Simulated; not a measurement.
## Molecular dynamics, with input and output: C3H5F3O (part 1 of 2)

System: C3H5F3O.
Method: RKS revPBE/6-31G*.

The geometry comes from this level: PBE0-D4/def2-TZVP. Figures and captions count atoms from 1; the log counts them from 0 in places.

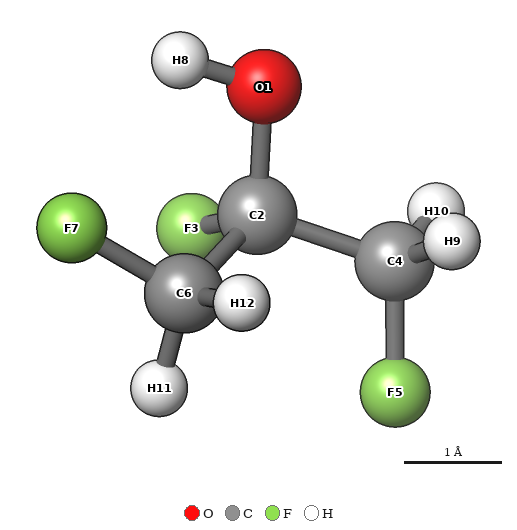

Fig. 1: The starting structure (ball-and-stick view, seen at a tilt; atoms are numbered from 1 in the order of the input). Bond lengths as drawn: C–C 1.51 to 1.52 Å, C–F 1.38 to 1.39 Å, C–H 1.09 Å, C–O 1.37 Å and H–O 0.97 Å.

## Summary

| quantity | value |
| --- | --- |
| outcome | finished |
| mean temperature over the second half | 711 K |
| trajectory | 50 steps, 25 fs |
| ensemble | nvt_nose_hoover |
| temperature in the input | 1500 K |
| time step | 0.5 fs |
| potential energy (last step) | −13383.7882 eV |
| SCF solution under orbital rotations (last step) | stable |
| largest force (length of the vector) (last step) | 3.775 eV/Å |
| dipole moment (last step) | 0.98 D |
| hardware | 4 threads of Arm Neoverse V2, 23 GiB of memory available, shared host |
| wall time | 57 s (CPU time 3.6 min) |
| peak memory | 0.52 GiB |

So short a trajectory is not equilibrated. The temperature stays far from the 1500 K of the thermostat over the second half: the run isn't equilibrated.

## Input file
```yaml
crystal:
  periodic: [false, false, false]
  atoms:
    - {symbol: O, position_ang: [-0.173969, -1.580020, 0.297346]}
    - {symbol: C, position_ang: [-0.219033, -0.312077, -0.218884]}
    - {symbol: F, position_ang: [-0.787297, -0.344622, -1.483218]}
    - {symbol: C, position_ang: [-1.122095, 0.501084, 0.684208]}
    - {symbol: F, position_ang: [-1.126400, 1.816079, 0.281222]}
    - {symbol: C, position_ang: [1.165816, 0.294904, -0.368558]}
    - {symbol: F, position_ang: [1.987679, -0.644448, -0.962194]}
    - {symbol: H, position_ang: [0.540080, -2.055650, -0.144489]}
    - {symbol: H, position_ang: [-0.762119, 0.447513, 1.714093]}
    - {symbol: H, position_ang: [-2.136338, 0.101159, 0.620497]}
    - {symbol: H, position_ang: [1.130761, 1.182999, -0.998929]}
    - {symbol: H, position_ang: [1.579916, 0.537981, 0.613005]}
basis:
  gaussian: {orbitals: "6-31G*"}
hamiltonian: {xc: {name: revPBE}}
md: {timestep: 0.5 fs, n_steps: 50, ensemble: nvt_nose_hoover, temperature: 1500, initial_velocities: maxwell_boltzmann, seed: 225}
```

Launch command:
```bash
dft run in.yaml --threads 4 --pin off --events-out ev --progress --plain --max-ram 11315MiB
```

## The program's output
```
Functional definition: revPBE
  name "revPBE"
  cite "Zhang & Yang, Phys. Rev. Lett. 80, 890 (1998) doi:10.1103/PhysRevLett.80.890"
  cite "Perdew, Burke & Ernzerhof, Phys. Rev. Lett. 77, 3865 (1996) doi:10.1103/PhysRevLett.77.3865"
  parameter kappa = 1.245
  parameter beta = 0.06672455060314922
  exchange = pbe_x(kappa = kappa, mu = beta*pi^2/3)
  correlation = pbe_c(beta = beta)
1236 factors; their error is unknown
mean field evaluation 1: about -13379.5821 eV, gradient 5.4e1 eV
mean field evaluation 2: about -13374.3524 eV, gradient 7.7e1 eV
mean field evaluation 4: about -13384.8933 eV, gradient 3.3e0 eV
mean field evaluation 8: about -13384.8096 eV, gradient 4.0e-1 eV
mean field evaluation 16: about -13384.8099 eV, gradient 1.1e-4 eV
mean field -13384.80990403 eV, -491.8826914232 hartree, gradient 3.8e-5 eV, S^2 0.000000; 0 other end points of the search recorded, 0 dependent functions left out
the calculation of the forces begins
reference -13384.80992808 eV, -491.8826923069 hartree; 29, 29 occupied and 86, 86 virtual orbitals, 1236 factors
md step     0: t =     0.00 fs  T =  1500.0 K  F+E_penalty+E_count = -13384.80990403 eV  E_kin = 1.938900 eV  conserved = -13382.87100405 eV  (29 SCF iters)
these checks for a lower state are left out or cut short: starts, cluster_reference, orbital_swaps, neighbouring_geometries, increment
1236 factors; their error is unknown
mean field -13384.79243487 eV, -491.8820494434 hartree, gradient 8.6e-6 eV, S^2 0.000000; 0 other end points of the search recorded, 0 dependent functions left out
the calculation of the forces begins
reference -13384.79245898 eV, -491.8820503295 hartree; 29, 29 occupied and 86, 86 virtual orbitals, 1236 factors
md step     1: t =     0.50 fs  T =  1486.8 K  F+E_penalty+E_count = -13384.79243487 eV  E_kin = 1.921817 eV  conserved = -13382.87061842 eV  (30 SCF iters)
[... from here on the SCF iterations and repeated set-up lines of each step are left out, up to the last step ...]
md step     2: t =     1.00 fs  T =  1411.9 K  F+E_penalty+E_count = -13384.69382268 eV  E_kin = 1.825001 eV  conserved = -13382.86882349 eV  (31 SCF iters)
md step     3: t =     1.50 fs  T =  1295.5 K  F+E_penalty+E_count = -13384.54099636 eV  E_kin = 1.674590 eV  conserved = -13382.86641498 eV  (31 SCF iters)
md step     4: t =     2.00 fs  T =  1165.6 K  F+E_penalty+E_count = -13384.37088163 eV  E_kin = 1.506650 eV  conserved = -13382.86425694 eV  (31 SCF iters)
md step     5: t =     2.50 fs  T =  1047.6 K  F+E_penalty+E_count = -13384.21699227 eV  E_kin = 1.354089 eV  conserved = -13382.86295951 eV  (30 SCF iters)
md step     6: t =     3.00 fs  T =   957.3 K  F+E_penalty+E_count = -13384.09989121 eV  E_kin = 1.237348 eV  conserved = -13382.86264637 eV  (32 SCF iters)
md step     7: t =     3.50 fs  T =   899.0 K  F+E_penalty+E_count = -13384.02492248 eV  E_kin = 1.162060 eV  conserved = -13382.86303151 eV  (31 SCF iters)
md step     8: t =     4.00 fs  T =   868.5 K  F+E_penalty+E_count = -13383.98614624 eV  E_kin = 1.122652 eV  conserved = -13382.86374889 eV  (31 SCF iters)
md step     9: t =     4.50 fs  T =   856.9 K  F+E_penalty+E_count = -13383.97185983 eV  E_kin = 1.107628 eV  conserved = -13382.86459281 eV  (31 SCF iters)
md step    10: t =     5.00 fs  T =   853.4 K  F+E_penalty+E_count = -13383.96814376 eV  E_kin = 1.103139 eV  conserved = -13382.86549508 eV  (31 SCF iters)
md step    11: t =     5.50 fs  T =   847.0 K  F+E_penalty+E_count = -13383.96057945 eV  E_kin = 1.094885 eV  conserved = -13382.86633765 eV  (31 SCF iters)
md step    12: t =     6.00 fs  T =   828.3 K  F+E_penalty+E_count = -13383.93661611 eV  E_kin = 1.070603 eV  conserved = -13382.86682950 eV  (32 SCF iters)
md step    13: t =     6.50 fs  T =   792.6 K  F+E_penalty+E_count = -13383.89014692 eV  E_kin = 1.024537 eV  conserved = -13382.86661826 eV  (32 SCF iters)
md step    14: t =     7.00 fs  T =   744.3 K  F+E_penalty+E_count = -13383.82645079 eV  E_kin = 0.962037 eV  conserved = -13382.86562769 eV  (32 SCF iters)
md step    15: t =     7.50 fs  T =   696.2 K  F+E_penalty+E_count = -13383.76271719 eV  E_kin = 0.899881 eV  conserved = -13382.86426507 eV  (32 SCF iters)
md step    16: t =     8.00 fs  T =   665.4 K  F+E_penalty+E_count = -13383.72152263 eV  E_kin = 0.860035 eV  conserved = -13382.86314439 eV  (32 SCF iters)
md step    17: t =     8.50 fs  T =   665.7 K  F+E_penalty+E_count = -13383.72130439 eV  E_kin = 0.860545 eV  conserved = -13382.86266271 eV  (32 SCF iters)
md step    18: t =     9.00 fs  T =   703.2 K  F+E_penalty+E_count = -13383.76976346 eV  E_kin = 0.908930 eV  conserved = -13382.86301486 eV  (49 SCF iters)
md step    19: t =     9.50 fs  T =   772.8 K  F+E_penalty+E_count = -13383.86065164 eV  E_kin = 0.998866 eV  conserved = -13382.86429270 eV  (32 SCF iters)
md step    20: t =    10.00 fs  T =   858.5 K  F+E_penalty+E_count = -13383.97305833 eV  E_kin = 1.109726 eV  conserved = -13382.86622498 eV  (32 SCF iters)
md step    21: t =    10.50 fs  T =   937.2 K  F+E_penalty+E_count = -13384.07620650 eV  E_kin = 1.211460 eV  conserved = -13382.86808852 eV  (32 SCF iters)
md step    22: t =    11.00 fs  T =   986.6 K  F+E_penalty+E_count = -13384.14053910 eV  E_kin = 1.275286 eV  conserved = -13382.86910009 eV  (32 SCF iters)
md step    23: t =    11.50 fs  T =   994.2 K  F+E_penalty+E_count = -13384.14954282 eV  E_kin = 1.285062 eV  conserved = -13382.86887055 eV  (32 SCF iters)
md step    24: t =    12.00 fs  T =   961.7 K  F+E_penalty+E_count = -13384.10575098 eV  E_kin = 1.243139 eV  conserved = -13382.86755863 eV  (31 SCF iters)
md step    25: t =    12.50 fs  T =   903.7 K  F+E_penalty+E_count = -13384.02838149 eV  E_kin = 1.168101 eV  conserved = -13382.86578085 eV  (31 SCF iters)
md step    26: t =    13.00 fs  T =   839.9 K  F+E_penalty+E_count = -13383.94397001 eV  E_kin = 1.085677 eV  conserved = -13382.86433308 eV  (31 SCF iters)
md step    27: t =    13.50 fs  T =   786.9 K  F+E_penalty+E_count = -13383.87434337 eV  E_kin = 1.017132 eV  conserved = -13382.86377834 eV  (31 SCF iters)
md step    28: t =    14.00 fs  T =   751.3 K  F+E_penalty+E_count = -13383.82811603 eV  E_kin = 0.971067 eV  conserved = -13382.86413842 eV  (32 SCF iters)
md step    29: t =    14.50 fs  T =   729.4 K  F+E_penalty+E_count = -13383.80018945 eV  E_kin = 0.942852 eV  conserved = -13382.86495414 eV  (32 SCF iters)
md step    30: t =    15.00 fs  T =   712.6 K  F+E_penalty+E_count = -13383.77851300 eV  E_kin = 0.921055 eV  conserved = -13382.86561271 eV  (32 SCF iters)
md step    31: t =    15.50 fs  T =   693.5 K  F+E_penalty+E_count = -13383.75337838 eV  E_kin = 0.896421 eV  conserved = -13382.86566023 eV  (32 SCF iters)
md step    32: t =    16.00 fs  T =   671.9 K  F+E_penalty+E_count = -13383.72430829 eV  E_kin = 0.868522 eV  conserved = -13382.86504607 eV  (32 SCF iters)
md step    33: t =    16.50 fs  T =   654.6 K  F+E_penalty+E_count = -13383.70058544 eV  E_kin = 0.846109 eV  conserved = -13382.86430141 eV  (32 SCF iters)
md step    34: t =    17.00 fs  T =   649.2 K  F+E_penalty+E_count = -13383.69311456 eV  E_kin = 0.839203 eV  conserved = -13382.86431580 eV  (32 SCF iters)
md step    35: t =    17.50 fs  T =   655.4 K  F+E_penalty+E_count = -13383.70160499 eV  E_kin = 0.847116 eV  conserved = -13382.86549725 eV  (32 SCF iters)
md step    36: t =    18.00 fs  T =   660.4 K  F+E_penalty+E_count = -13383.70914477 eV  E_kin = 0.853656 eV  conserved = -13382.86713131 eV  (31 SCF iters)
md step    37: t =    18.50 fs  T =   647.7 K  F+E_penalty+E_count = -13383.69276793 eV  E_kin = 0.837185 eV  conserved = -13382.86787966 eV  (32 SCF iters)
md step    38: t =    19.00 fs  T =   610.3 K  F+E_penalty+E_count = -13383.64288908 eV  E_kin = 0.788930 eV  conserved = -13382.86690870 eV  (32 SCF iters)
md step    39: t =    19.50 fs  T =   560.4 K  F+E_penalty+E_count = -13383.57535973 eV  E_kin = 0.724365 eV  conserved = -13382.86457504 eV  (32 SCF iters)
md step    40: t =    20.00 fs  T =   524.4 K  F+E_penalty+E_count = -13383.52589152 eV  E_kin = 0.677810 eV  conserved = -13382.86226915 eV  (32 SCF iters)
md step    41: t =    20.50 fs  T =   528.1 K  F+E_penalty+E_count = -13383.52927087 eV  E_kin = 0.682574 eV  conserved = -13382.86149624 eV  (32 SCF iters)
md step    42: t =    21.00 fs  T =   580.1 K  F+E_penalty+E_count = -13383.59715597 eV  E_kin = 0.749872 eV  conserved = -13382.86275094 eV  (32 SCF iters)
md step    43: t =    21.50 fs  T =   666.6 K  F+E_penalty+E_count = -13383.71061817 eV  E_kin = 0.861645 eV  conserved = -13382.86521671 eV  (32 SCF iters)
md step    44: t =    22.00 fs  T =   759.3 K  F+E_penalty+E_count = -13383.83183233 eV  E_kin = 0.981457 eV  conserved = -13382.86753396 eV  (32 SCF iters)
md step    45: t =    22.50 fs  T =   830.7 K  F+E_penalty+E_count = -13383.92424846 eV  E_kin = 1.073706 eV  conserved = -13382.86874790 eV  (32 SCF iters)
md step    46: t =    23.00 fs  T =   865.0 K  F+E_penalty+E_count = -13383.96743292 eV  E_kin = 1.118103 eV  conserved = -13382.86867661 eV  (33 SCF iters)
md step    47: t =    23.50 fs  T =   861.3 K  F+E_penalty+E_count = -13383.96057589 eV  E_kin = 1.113371 eV  conserved = -13382.86773923 eV  (33 SCF iters)
md step    48: t =    24.00 fs  T =   829.3 K  F+E_penalty+E_count = -13383.91674919 eV  E_kin = 1.071906 eV  conserved = -13382.86656489 eV  (33 SCF iters)
md step    49: t =    24.50 fs  T =   782.2 K  F+E_penalty+E_count = -13383.85377999 eV  E_kin = 1.011102 eV  conserved = -13382.86555579 eV  (50 SCF iters)
these checks for a lower state are left out or cut short: starts, cluster_reference, orbital_swaps, neighbouring_geometries, increment
1236 factors; their error is unknown
mean field evaluation 416: about -13383.7878 eV, gradient 4.0e-1 eV
mean field -13383.78815267 eV, -491.8451427533 hartree, gradient 1.1e-5 eV, S^2 0.000000; 0 other end points of the search recorded, 0 dependent functions left out
the calculation of the forces begins
reference -13383.78817753 eV, -491.8451436667 hartree; 29, 29 occupied and 86, 86 virtual orbitals, 1236 factors
1236 factors; their error is unknown
mean field -13383.78815267 eV, -491.8451427533 hartree, gradient 1.1e-5 eV, S^2 0.000000; 1 other end points of the search recorded, 0 dependent functions left out
the calculation of the forces begins
reference -13383.78817753 eV, -491.8451436667 hartree; 29, 29 occupied and 86, 86 virtual orbitals, 1236 factors
md step    50: t =    25.00 fs  T =   733.0 K  F+E_penalty+E_count = -13383.78815267 eV  E_kin = 0.947466 eV  conserved = -13382.86467578 eV  (50 SCF iters)
```

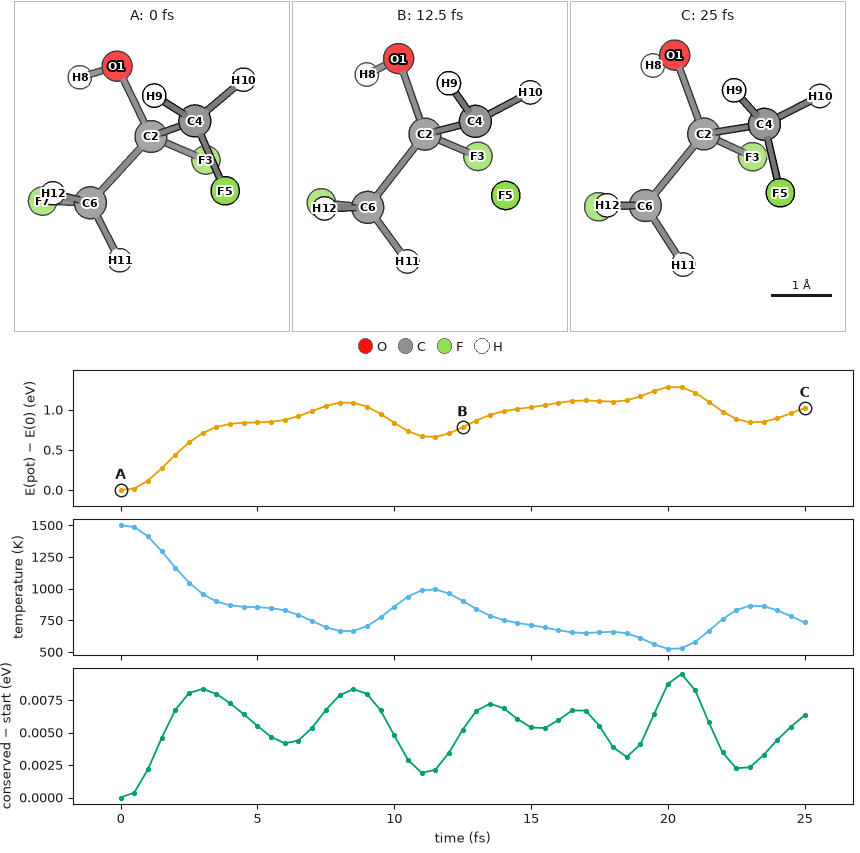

Fig. 2: Frames of the molecular dynamics (ball-and-stick, seen at a tilt) above the curves, on which the letters mark them. The trajectory kept here has 51 frames over 25 fs. The temperature starts at 1500 K, ranges from 524 to 1500 K and averages 711 K over the second half. The potential energy ends 1.022 eV above its first value. The conserved quantity stays within 0.0095 eV. After an unweighted best fit of the last frame on the first, the root-mean-square displacement is 0.23 Å.

```
Total energy: -13383.78817753 eV, -491.8451436667 hartree
Atom 0 at    -0.255090    -1.738876     0.349812 Å, force    -0.374923     3.469563     1.439334 eV/Å
Atom 1 at    -0.183402    -0.334222    -0.149594 Å, force    -1.373673    -1.051837    -1.300256 eV/Å
Atom 2 at    -0.659209    -0.520231    -1.505225 Å, force    -0.098530     0.558288     0.326819 eV/Å
Atom 3 at    -1.299824     0.632656     0.615630 Å, force     0.465584    -2.339551    -2.339371 eV/Å
Atom 4 at    -1.123150     1.973784     0.442002 Å, force     0.266258     0.837549    -1.011926 eV/Å
Atom 5 at     1.205077     0.322194    -0.416178 Å, force     0.272078     1.979148     0.963046 eV/Å
Atom 6 at     2.033770    -0.596168    -1.072987 Å, force    -0.137866     0.246735     0.566771 eV/Å
Atom 7 at     0.233880    -2.244210    -0.294990 Å, force     0.813193    -0.483995    -1.026550 eV/Å
Atom 8 at    -1.145572     0.503423     1.636199 Å, force    -0.194462    -0.973344     2.413405 eV/Å
Atom 9 at    -2.300026     0.259245     0.206109 Å, force     0.933751     0.514345     0.619549 eV/Å
Atom 10 at     1.044894     1.242064    -1.140828 Å, force     0.106269    -1.535052     1.317934 eV/Å
Atom 11 at     1.687944     0.773273     0.596529 Å, force    -0.677678    -1.221851    -1.968755 eV/Å
Dipole moment:     0.035678     0.074153     0.186460 e Å
```

## Trajectory as extended XYZ (Å, eV, eV/Å), 17 of the 51 frames kept, from step=0 to step=50
```
12
Properties=species:S:1:pos:R:3:forces:R:3 step=0 time_fs=0.0 energy=-13384.80990 temperature=1500.0
O    -0.1740   -1.5800    0.2973   -0.5706  -0.6510   0.9415
C    -0.2190   -0.3121   -0.2189    0.1007   0.2352   0.1351
F    -0.7873   -0.3446   -1.4832   -0.4391   0.0520  -1.0297
C    -1.1221    0.5011    0.6842   -0.1571  -0.1871   0.2810
F    -1.1264    1.8161    0.2812    0.0015   0.9211  -0.3001
C     1.1658    0.2949   -0.3686    0.0216   0.3411   0.1409
F     1.9877   -0.6444   -0.9622    0.5800  -0.6899  -0.4327
H     0.5401   -2.0556   -0.1445    0.6427  -0.2916  -0.4248
H    -0.7621    0.4475    1.7141    0.0829  -0.0863   0.4336
H    -2.1363    0.1012    0.6205   -0.3863  -0.2127   0.0398
H     1.1308    1.1830   -0.9989   -0.0258   0.3939  -0.1636
H     1.5799    0.5380    0.6130    0.1494   0.1754   0.3791
```
